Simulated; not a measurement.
# Optical absorption of BaZrO₃ by r²SCAN and PBE

BaZrO₃ (space group Pm3̄m, No. 221); a = 4.191 Å. The same cell was run with r²SCAN and PBE on 6 × 6 × 6 k-points, for independent particles. The plot shows ε₂.

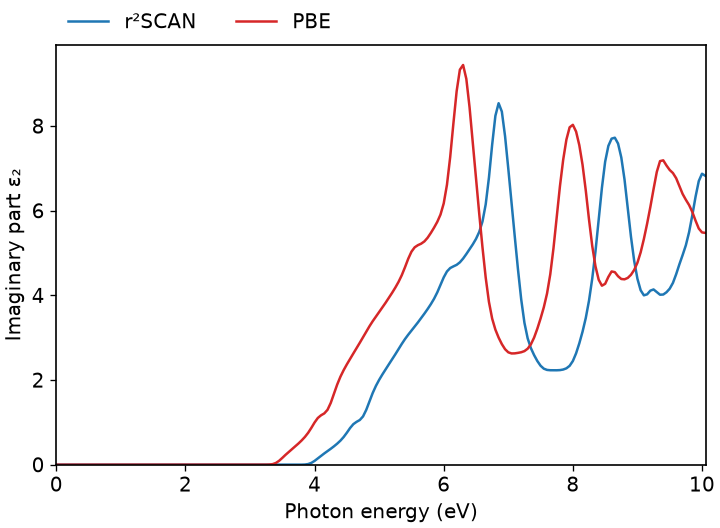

| functional | smallest vertical gap (eV) | ε∞ | one peak of ε₂ (eV) |
| --- | --- | --- | --- |
| r²SCAN | 3.97 | 4.49 | 6.9 |
| PBE | 3.43 | 4.99 | 6.3 |

r²SCAN opens the widest vertical gap, 3.97 eV, 0.54 eV more than PBE, and has the lowest ε∞. Moved up by 0.60 eV, the curve of PBE stays within 15 % of the tallest peak from that of r²SCAN. Small bumps can be left over from the k-mesh. Excitons are missing, so measured absorption is stronger near its onset. Local fields are left out. All of these functionals as a rule give too small a gap.

Unless a measurement is named, the values are calculated.

What the underlying runs cost (SCF and optical response, BaZrO3, 5 atoms, k-mesh 5×5×5, dense mesh 6×6×6), all on 2 threads of Arm Neoverse V1, shared host:

| level | cutoff | wall time |
| --- | --- | --- |
| PBE | 420 eV | 49 s |
| r2SCAN | 500 eV | 64 s |
